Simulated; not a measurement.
## Field-gradient calculation, with input and output: Na3PS4

- system: Na3PS4 (P-42₁c, 16 atoms in the cell)
- method: DFT, r2SCAN, plane-wave PAW, default files, scalar-relativistic, frozen cores, no spin polarisation

The structure derives from a Materials Project entry. It belongs to a series of runs on one base structure; here: functional r2SCAN. Figures and captions count atoms from 1; the log counts them from 0 in places.

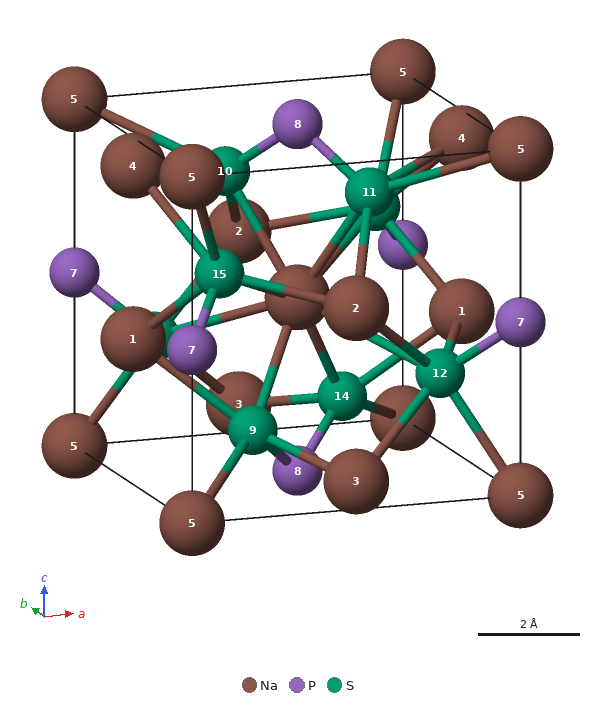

Figure 1. The input geometry (ball-and-stick view of the cell of the calculation, seen slightly off an axis; atoms are numbered from 1 in the order of the input).

**The input**
```yaml
crystal:
  lattice:
    - [6.92369091, 0.0, 0.0]
    - [0.0, 6.92369091, 0.0]
    - [0.0, 0.0, 7.07714131]
  atoms:
    - { symbol: Na, position: [0.0, 0.5, 0.41967521] }
    - { symbol: Na, position: [0.5, 0.0, 0.58032479] }
    - { symbol: Na, position: [0.5, 0.0, 0.08032479] }
    - { symbol: Na, position: [0.0, 0.5, 0.91967521] }
    - { symbol: Na, position: [0.0, 0.0, 0.0] }
    - { symbol: Na, position: [0.5, 0.5, 0.5] }
    - { symbol: P, position: [0.0, 0.0, 0.5] }
    - { symbol: P, position: [0.5, 0.5, 0.0] }
    - { symbol: S, position: [0.30981047, 0.3484715, 0.1658804] }
    - { symbol: S, position: [0.3484715, 0.69018953, 0.8341196] }
    - { symbol: S, position: [0.6515285, 0.30981047, 0.8341196] }
    - { symbol: S, position: [0.80981047, 0.1515285, 0.3341196] }
    - { symbol: S, position: [0.19018953, 0.8484715, 0.3341196] }
    - { symbol: S, position: [0.69018953, 0.6515285, 0.1658804] }
    - { symbol: S, position: [0.1515285, 0.19018953, 0.6658804] }
    - { symbol: S, position: [0.8484715, 0.80981047, 0.6658804] }
kpoints:
  mp_grid: { grid: [4, 4, 4] }
scf:
  occupations: { method: fermi_dirac, width: 0.02 }
hamiltonian:
  xc: r2scan
  pseudopotentials: { kind: paw, frozen_core: stored }
output:
  forces: true
  stress: true
  populations: true
  efg: { quadrupole_moments_barn: { Na: 0.104, S: -0.0694 } }
```

Run as:
```bash
dft run input.yaml --threads 1 --pin off --max-ram 3072MiB --backend cpu --events-out ev --progress --plain --runs-dir out
```

**What the program printed**
```
Engine: dft, x86_64-unknown-linux-gnu
Pseudopotentials: kind: paw
Pseudopotential: Na, paw, valence charge 9, recommended cutoff 500 eV (meta_gga), Na.paw
Pseudopotential: P, paw, valence charge 5, recommended cutoff 500 eV (meta_gga), P.paw
Pseudopotential: S, paw, valence charge 6, recommended cutoff 500 eV (meta_gga), S.paw
Functional definition: r2SCAN
  parameter k0 = 0.174
  parameter k1 = 0.065
  parameter a1 = 4.9479
  exchange = r2scan_x(k0 = k0, k1 = k1, a1 = a1)
  correlation = r2scan_c
Crystal: 16 atoms, lattice volume = 339.260 Å³
Basis set: ecut = 500 eV, 8537 PW (Γ), exchange–correlation on 216×216×216 points (64 copies of the dense FFT grid, shifted against one another)
Bands: 72, of which v1, the nominal top of the filled ones, is band 56 counted from 1 (55 counted from 0)
Symmetry: 8 space group operations
Space group: P-421c (ITA 114), of the structure as read, at distance tolerance 7.0e-5 Å
k-points: 18 of 64 (time reversal used)
Non-local potential: Na, projectors of the file, l = 0: 3, l = 1: 2, l = 2: 1
Non-local potential: P, projectors of the file, l = 0: 2, l = 1: 2, l = 2: 2
Non-local potential: S, projectors of the file, l = 0: 2, l = 1: 2, l = 2: 2
PAW form: soft (Blöchl's): semilocal exchange-correlation on the pseudo side does not see the compensation charge
PAW frozen core: Na, as the file was generated: the input asks for it (`frozen_core: stored`)
PAW frozen core: P, as the file was generated: the input asks for it (`frozen_core: stored`)
PAW frozen core: S, as the file was generated: the input asks for it (`frozen_core: stored`)
PAW one-centre angular grid: Na, 302 points (default); XC on 339 of its mesh's 2595 points in the sphere
PAW one-centre angular grid: P, 302 points (default); XC on 160 Gauss nodes
PAW one-centre angular grid: S, 302 points (default); XC on 160 Gauss nodes
Initial density: superposition of atomic densities (neutral atoms: chi_scale 0, normalization atom), corrected by the library's trained network
Initial wavefunctions: pseudopotential atomic-orbital guess
Functional: x = r2scan, c = r2scan; τ floored in thin density (d = 2e-4 eV/Å³)
SCF iter   1: F=—  HF=-17713.314411 eV  |F-HF|=—  |Δ(HF+E_count)|=         —  Δρ=6.55e-3  dr2=1.02e-1  dr2_τ=1.40e-1  ethr=1.77e-3  ⟨swp⟩=7.8  Hψ=5760  notcnv=0  defer=40
preconditioner: auto → Resta (q_TF=auto, 2.268 Å⁻¹)  ε∞=3.2  [insulator: Δε(μ)=2.706 eV  Ē_g=10.947 eV  σ=0.020 eV  W_gap=1.00  n_scr=80 (ndim 8)  ℏωp=16.1 eV  f_vac=0.009  D(μ)=0.00/eV (n_scr^D=0)  ε∞_Penn≈3.2]
SCF iter   2: F=—  HF=-17713.417886 eV  |F-HF|=—  |Δ(HF+E_count)|=   1.03e-1  Δρ=2.64e-3  dr2=1.31e-2  dr2_τ=1.73e-3  ethr=9.07e-5  ⟨swp⟩=2.1  Hψ=2652  notcnv=0  defer=141
SCF iter   3: F=—  HF=-17713.414756 eV  |F-HF|=—  |Δ(HF+E_count)|=   3.13e-3  Δρ=8.96e-4  dr2=1.75e-3  dr2_τ=1.35e-4  ethr=1.17e-5  ⟨swp⟩=2.0  Hψ=2202  notcnv=0  defer=141
SCF iter   4: F=—  HF=-17713.414986 eV  |F-HF|=—  |Δ(HF+E_count)|=   2.30e-4  Δρ=1.83e-4  dr2=1.30e-4  dr2_τ=1.35e-5  ethr=1.56e-6  ⟨swp⟩=2.9  Hψ=2234  notcnv=0  defer=141
SCF iter   5: F=—  HF=-17713.414997 eV  |F-HF|=—  |Δ(HF+E_count)|=   1.10e-5  Δρ=3.65e-5  dr2=7.26e-6  dr2_τ=2.64e-7  ethr=1.16e-7  ⟨swp⟩=2.1  Hψ=1545  notcnv=0  defer=141
SCF iter   6: F=—  HF=-17713.415230 eV  |F-HF|=—  |Δ(HF+E_count)|=   2.34e-4  Δρ=9.60e-6  dr2=3.13e-7  dr2_τ=2.52e-8  ethr=6.49e-9  ⟨swp⟩=3.0  Hψ=2576  notcnv=0  defer=141
SCF iter   7: F=-17713.415230 eV  HF=-17713.415230 eV  |F-HF|=2.11e-10  |Δ(HF+E_count)|=   6.35e-8  Δρ=2.22e-6  dr2=1.76e-8  dr2_τ=1.60e-9  ethr=8.93e-11  ⟨swp⟩=12.9  Hψ=6469  notcnv=0
SCF 1 converged in 7 iterations: F = -17713.415230 eV  dr2 = 1.76e-8
  greatest PAW one-centre occupation: 1.000 electrons in one spin orbital (limit 2), on the Na atom at site 2 (counted from 0), in its partial waves of l = 0
SCF converged after 7 iterations
Free energy (F): -17713.415230 eV
Harris-Foulkes:  -17713.415230 eV  (|F-HF|=2.11e-10)
Internal energy: -17713.415230 eV  (E = F + TS)
E sigma→0 (E₀):  -17713.415230 eV
Fermi energy:    5.088206 eV
--- Per-component energies (eV) ---
  E_band       = -1420.368036
  E_kinetic    = 1734.741834
  E_local      = -9078.042272  (includes V_loc(G=0)·N_el)
  E_nonlocal   = 983.750843
  E_hartree    = 3234.886827
  E_xc         = -1079.109394
  E_vxc        = -1230.509027  (∫ρ·V_xc dr)
  E_paw        = -7633.394176  (= ΣΔE_a)
  E_vpaw       = -373.147552  (= ΣTr[D̂ρ^β])
  E_aug_tail   = 0.000008  (compensation charges beyond the density's cutoff)
  E_vtau       = 73.064579  (kinetic-family band-sum trace: ∫τ·v_τ [+ j·A + Jᵃ·Aᵃ] dr)
  E_ewald      = -5876.248900
  E_smearing   = -0.000000  (= −TS)
  E_closure    = 0.000000  (closes the sum)
  Σ components = -17713.415230   (vs F -17713.415230, Δ=0.00e0)
--- Forces (eV/Å), atoms counted from 1 ---
  atom   1  Na     0.00000000    -0.00000000    -0.00738606
  atom   2  Na     0.00000000     0.00000000     0.00738606
  atom   3  Na     0.00000000     0.00000000     0.00738606
  atom   4  Na    -0.00000000    -0.00000000    -0.00738606
  atom   5  Na    -0.00000000     0.00000000     0.00000000
  atom   6  Na    -0.00000000    -0.00000000     0.00000000
  atom   7  P     -0.00000000     0.00000000     0.00000000
  atom   8  P     -0.00000000     0.00000000    -0.00000000
  atom   9  S     -0.05383714    -0.03450214     0.03396910
  atom  10  S     -0.03450214     0.05383714    -0.03396910
  atom  11  S      0.03450214    -0.05383714    -0.03396910
  atom  12  S     -0.05383714     0.03450214    -0.03396910
  atom  13  S      0.05383714    -0.03450214    -0.03396910
  atom  14  S      0.05383714     0.03450214     0.03396910
  atom  15  S      0.03450214     0.05383714     0.03396910
  atom  16  S     -0.03450214    -0.05383714     0.03396910
  max |Σ_I F_I| component: 6.94e-18 eV/Å
--- Stress (GPa, compression-positive) ---
        0.257510       0.000000       0.000000
        0.000000       0.257510      -0.000000
        0.000000      -0.000000       0.283218
  P = ⅓ Tr σ = 0.2661 GPa (2.661 kbar)
--- PAW observables at the nuclei: V_zz in 10²¹ V/m², potentials from the cell's mean, atoms counted from 1 ---
  atom   1  Na V_zz =    -0.935938   η = 0.1641   by run symmetry: allowed   C_q = -2.3536 MHz
            electrostatic potential = -977.095736 V   contact ρ = none
  atom   2  Na V_zz =    -0.935938   η = 0.1641   by run symmetry: allowed   C_q = -2.3536 MHz
            electrostatic potential = -977.095736 V   contact ρ = none
  atom   3  Na V_zz =    -0.935938   η = 0.1641   by run symmetry: allowed   C_q = -2.3536 MHz
            electrostatic potential = -977.095736 V   contact ρ = none
  atom   4  Na V_zz =    -0.935938   η = 0.1641   by run symmetry: allowed   C_q = -2.3536 MHz
            electrostatic potential = -977.095736 V   contact ρ = none
  atom   5  Na V_zz =    -1.015227   η = 0.0000   by run symmetry: allowed   C_q = -2.5530 MHz
            electrostatic potential = -976.837888 V   contact ρ = none
  atom   6  Na V_zz =    -1.015227   η = 0.0000   by run symmetry: allowed   C_q = -2.5530 MHz
            electrostatic potential = -976.837888 V   contact ρ = none
  atom   7  P  V_zz =    +0.066342   η = 0.0000   by run symmetry: allowed
            electrostatic potential = -1487.003479 V   contact ρ = none
  atom   8  P  V_zz =    +0.066342   η = 0.0000   by run symmetry: allowed
            electrostatic potential = -1487.003479 V   contact ρ = none
  atom   9  S  V_zz =   +19.055017   η = 0.0719   by run symmetry: allowed   C_q = -31.9759 MHz
            electrostatic potential = -1630.139319 V   contact ρ = none
  atom  10  S  V_zz =   +19.055017   η = 0.0719   by run symmetry: allowed   C_q = -31.9759 MHz
            electrostatic potential = -1630.139319 V   contact ρ = none
  atom  11  S  V_zz =   +19.055017   η = 0.0719   by run symmetry: allowed   C_q = -31.9759 MHz
            electrostatic potential = -1630.139319 V   contact ρ = none
  atom  12  S  V_zz =   +19.055017   η = 0.0719   by run symmetry: allowed   C_q = -31.9759 MHz
            electrostatic potential = -1630.139319 V   contact ρ = none
  atom  13  S  V_zz =   +19.055017   η = 0.0719   by run symmetry: allowed   C_q = -31.9759 MHz
            electrostatic potential = -1630.139319 V   contact ρ = none
  atom  14  S  V_zz =   +19.055017   η = 0.0719   by run symmetry: allowed   C_q = -31.9759 MHz
            electrostatic potential = -1630.139319 V   contact ρ = none
  atom  15  S  V_zz =   +19.055017   η = 0.0719   by run symmetry: allowed   C_q = -31.9759 MHz
            electrostatic potential = -1630.139319 V   contact ρ = none
  atom  16  S  V_zz =   +19.055017   η = 0.0719   by run symmetry: allowed   C_q = -31.9759 MHz
            electrostatic potential = -1630.139319 V   contact ρ = none
--- Band table (eV; the first three rows and the last of 18) ---
  k-point 0: bands = ["-49.6483", "-49.6483", "-49.4274", "-49.4274", "-49.4262", "-49.4262", "-20.0817", "-20.0817", "-20.0813", "-20.0813", "-20.0334", "-20.0329", "-19.8790", "-19.8785", "-19.8605", "-19.8605", "-19.8578", "-19.8578", "-19.8472", "-19.8471", "-19.8234", "-19.8234", "-19.8224", "-19.8224", "-12.0076", "-11.8106", "-8.8628", "-8.8628", "-8.8538", "-8.6491", "-8.6491", "-8.6160", "-4.4756", "-3.8292", "-1.3497", "-1.3417", "-1.3417", "-0.6040", "-0.6040", "-0.5961", "0.5102", "0.5282", "1.5592", "1.5852", "1.5852", "2.0707", "2.1282", "2.1639", "2.2263", "2.2263", "2.7798", "2.7821", "2.7821", "3.6944", "3.7339", "3.7339", "6.4272", "7.4200", "8.4792", "8.5004", "8.5004", "8.7868", "9.0514", "9.0514", "9.0699", "9.8274", "9.9484", "10.0742", "10.1944", "10.9330", "10.9330", "11.2206"]
  k-point 1: bands = ["-49.6483", "-49.6483", "-49.4272", "-49.4272", "-49.4264", "-49.4264", "-20.0817", "-20.0817", "-20.0814", "-20.0814", "-20.0334", "-20.0331", "-19.8744", "-19.8739", "-19.8601", "-19.8601", "-19.8581", "-19.8581", "-19.8519", "-19.8517", "-19.8234", "-19.8234", "-19.8226", "-19.8226", "-11.9768", "-11.8372", "-8.8354", "-8.8354", "-8.8288", "-8.6790", "-8.6790", "-8.6605", "-4.3848", "-3.9280", "-1.2631", "-1.2631", "-1.2481", "-0.7555", "-0.7555", "-0.7146", "0.6315", "0.7081", "1.5012", "1.7704", "1.7758", "1.7758", "1.9142", "2.3490", "2.3490", "2.5245", "2.7206", "2.7370", "2.7370", "3.5160", "3.5160", "3.5704", "6.7226", "7.8010", "8.3511", "8.4547", "8.4816", "8.4816", "8.6769", "8.8992", "8.8992", "9.5532", "10.2120", "10.2784", "10.3400", "10.8341", "10.9644", "10.9644"]
  k-point 2: bands = ["-49.6483", "-49.6483", "-49.4268", "-49.4268", "-49.4268", "-49.4268", "-20.0816", "-20.0816", "-20.0815", "-20.0815", "-20.0333", "-20.0333", "-19.8632", "-19.8632", "-19.8628", "-19.8628", "-19.8593", "-19.8593", "-19.8588", "-19.8588", "-19.8233", "-19.8233", "-19.8227", "-19.8227", "-11.9049", "-11.9049", "-8.7871", "-8.7871", "-8.7544", "-8.7544", "-8.7298", "-8.7298", "-4.1607", "-4.1607", "-1.0564", "-1.0564", "-1.0279", "-1.0279", "-0.9904", "-0.9904", "0.9765", "0.9765", "1.2613", "1.2613", "2.0403", "2.0403", "2.1758", "2.1758", "2.3366", "2.3366", "2.9518", "2.9518", "3.0911", "3.0911", "3.2255", "3.2255", "7.4251", "7.4251", "8.1825", "8.1825", "8.5489", "8.5489", "8.6883", "8.6883", "9.1131", "9.1131", "10.3399", "10.3399", "10.6648", "10.6648", "10.8768", "10.8768"]
  k-point 17: bands = ["-49.6483", "-49.6483", "-49.4268", "-49.4268", "-49.4268", "-49.4268", "-20.0804", "-20.0804", "-20.0804", "-20.0804", "-20.0334", "-20.0334", "-19.8629", "-19.8629", "-19.8629", "-19.8629", "-19.8608", "-19.8608", "-19.8595", "-19.8595", "-19.8248", "-19.8248", "-19.8218", "-19.8218", "-11.8825", "-11.8825", "-8.7918", "-8.7918", "-8.7918", "-8.7918", "-8.7542", "-8.7542", "-4.0702", "-4.0702", "-1.1095", "-1.1095", "-1.1095", "-1.1095", "-1.0838", "-1.0838", "1.5997", "1.5997", "1.6586", "1.6586", "2.0134", "2.0134", "2.0134", "2.0134", "2.1285", "2.1285", "2.9545", "2.9545", "2.9545", "2.9545", "3.0119", "3.0119", "7.2915", "7.2915", "7.8093", "7.8093", "7.9348", "7.9348", "7.9348", "7.9348", "10.6426", "10.6426", "10.6427", "10.6427", "10.6427", "10.6427", "11.4029", "11.4029"]
--- Löwdin populations: 16 sites ---
  site symbol       q [e]
     0     Na      8.3268
     1     Na      8.3268
     2     Na      8.3268
     3     Na      8.3268
     4     Na      8.3107
     5     Na      8.3107
     6      P      4.0333
     7      P      4.0333
     8      S      6.6342
     9      S      6.6342
    10      S      6.6342
    11      S      6.6342
    12      S      6.6342
    13      S      6.6342
    14      S      6.6342
    15      S      6.6342
  spilling = 0.008311 (of n_electrons = 112.000000)
```

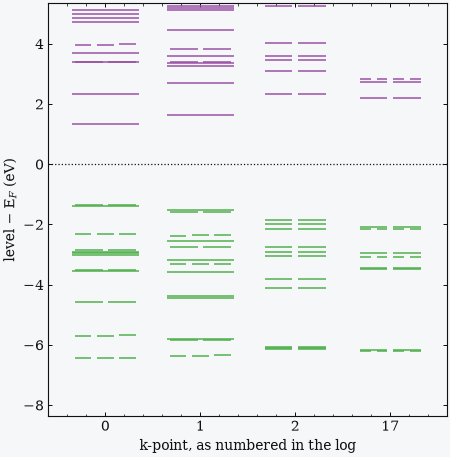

Figure 2. Kohn–Sham levels near the Fermi level (dotted) at the few k-points that the log prints; levels within 0.02 eV of each other stand side by side. Among these points the highest filled and lowest empty levels are 2.69 eV apart, which is the gap on the mesh.

**Key numbers**

| quantity | value |
| --- | --- |
| outcome | converged |
| space group (tolerance 0.01 Å) | P-42₁c (114) |
| electrons treated | 112 |
| free energy | −17713.4152 eV |
| Fermi energy | 5.088 eV |
| gap on the k-point mesh | 2.69 eV |
| pressure | 0.27 GPa |
| field gradient V_zz (10²¹ V/m²) | Na −0.94, Na −0.94, Na −0.94, Na −0.94, Na −1.02, Na −1.02, P 0.0663, P 0.0663 (the first 8 of 16 sites) |
| largest force (length of the vector), held atoms and coordinates included | 0.072 eV/Å |
| hardware | 1 thread of Intel Xeon @ 2.90GHz (Ice Lake), 64 GiB of memory available, shared host |
| wall time | 70 s |
| peak memory | 1.3 GiB |
